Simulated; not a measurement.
**MnF$_{2}$: density, localisation and related maps**

The calculation's input:

```
crystal:
  lattice:
    - [4.8738, 0.0, 0.0]
    - [0.0, 4.8738, 0.0]
    - [0.0, 0.0, 3.3107]
  atoms:
    - { symbol: Mn, position: [0.0, 0.0, 0.0], spin: 4.66 }
    - { symbol: Mn, position: [0.5, 0.5, 0.5], spin: 4.66 }
    - { symbol: F, position: [0.3053, 0.3053, 0.0] }
    - { symbol: F, position: [0.1947, 0.8053, 0.5] }
    - { symbol: F, position: [0.6947, 0.6947, 0.0] }
    - { symbol: F, position: [0.8053, 0.1947, 0.5] }
basis:
  ecutwfc: 420
kpoints:
  mp_grid: { grid: [6, 6, 8] }
hamiltonian:
  xc: pbe
  hubbard: { sites: [{ species: Mn, l: d, u_eff: 3.9 }] }
scf:
  occupations: { method: gaussian, width: 0.02 }
output:
  forces: true
  stress: true
  eigenvalues: true
  populations: true
  write_density: true
  write_potential: true
  elf: true
  volumetric_format: npy
magnetization:
  spin_polarized: true
relax:
  adjacent_minimum: "off"
  f_tol: 0.005
  max_steps: 80
  cell: { stress_tol: 0.05 }
```

Command:

```sh
dft run input.yaml --threads 8 --pin off --max-ram 22528MiB --backend cpu --events-out ev --progress --plain --runs-dir out
```

Below, planes, directions and counts refer to the conventional cell (a = 4.98 Å, b = 4.98 Å, c = 3.37 Å, α = 90.00°, β = 90.00°, γ = 90.00°).

The fields are those of the run's last geometry, not of the input's.

Space group P4₂/mnm; the SCF solution may not be the lowest one; Hubbard U of 3.9 eV on Mn d only; the program warned that another magnetic order may lie lower; spin-polarised.

Level of theory: DFT PBE+U, scalar-relativistic, plane waves, PAW.

The density is the valence pseudo-density of a PAW calculation; it isn't the true density close to the nuclei.

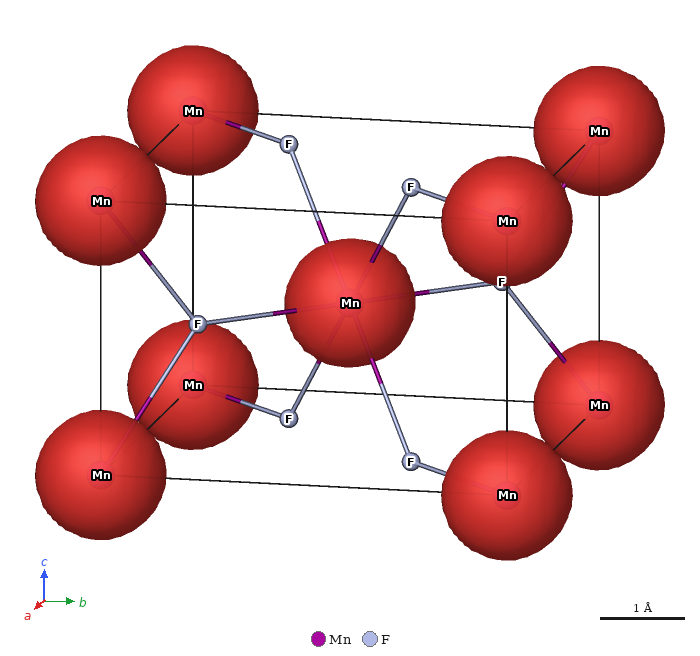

Figure 1. Isosurface of the spin density at +0.5 e/Å³ (red), seen slightly off an axis. Sticks mark near contacts.

**Describe the spin distribution.**

The spin density sits on Mn: +4.3 μB (×2) in one cell of 6 atoms, with smaller moments on F (up to +0.06 μB): parallel moments (a ferromagnetic arrangement) in this solution. The cell of the calculation (6 atoms) carries 10.0 μB of net spin moment.

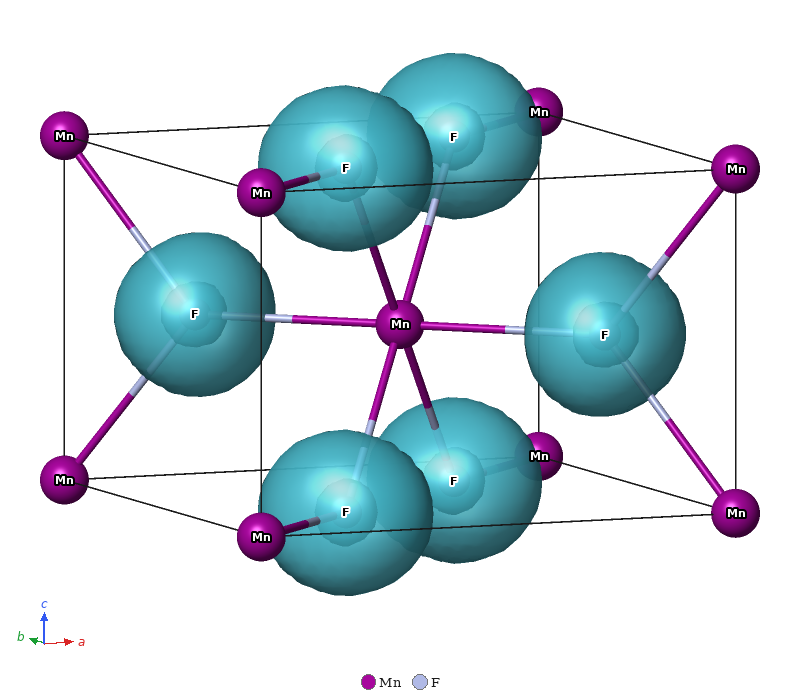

Figure 2. Isosurface of the electron localisation function at 0.7 (cyan), seen slightly off an axis. Only the valence region is drawn (cores and ρ < 0.01 e/Å³ removed). Sticks mark near contacts.

**Identify the bonds, lone pairs and shells in this picture.**

The ELF exceeds this value in four regions wrapped around F (the valence shell of each), counted in one cell of 6 atoms. Any copies at cell faces, edges or corners count once.


Mn–F (2.15 Å): the ELF peaks at about 0.80 in the valence shell of F, 0.6 Å from its nucleus, and is about 0.10 at the midpoint (no localised pair shows between them).

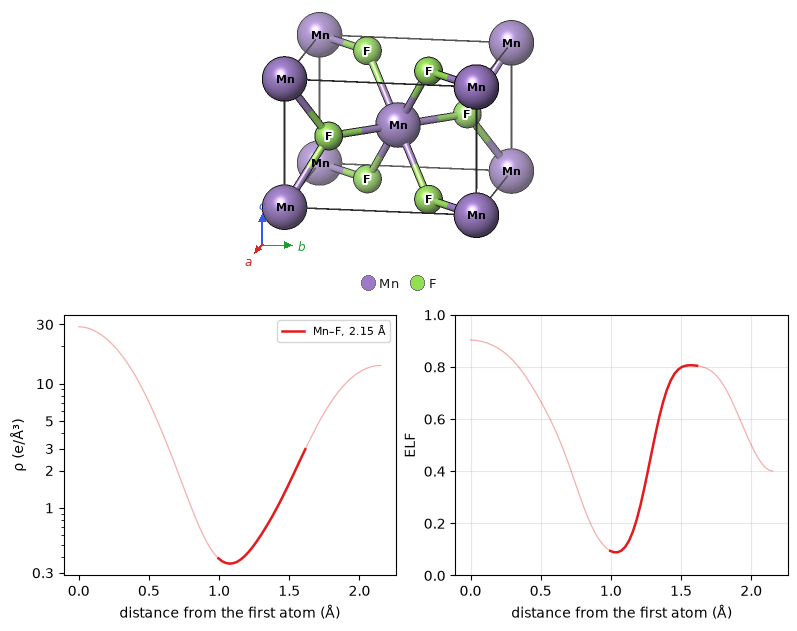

Figure 3. Valence pseudo-density and ELF along straight lines between neighbouring atoms. Thin, pale parts lie inside the atomic spheres. The structure is drawn too.

**What can be read from the curves?**

Mn–F (2.15 Å): the density is about 0.36 e/Å³ at the midpoint; the ELF peaks at about 0.80 in the valence shell of F, 0.6 Å from its nucleus, and is about 0.10 at the midpoint; no shared electron pair shows on this line.

The PBE+U cell relaxation behind this (6 atoms in its input) took 26 s (wall time) on 8 threads (processor not recorded). The program was a development build.
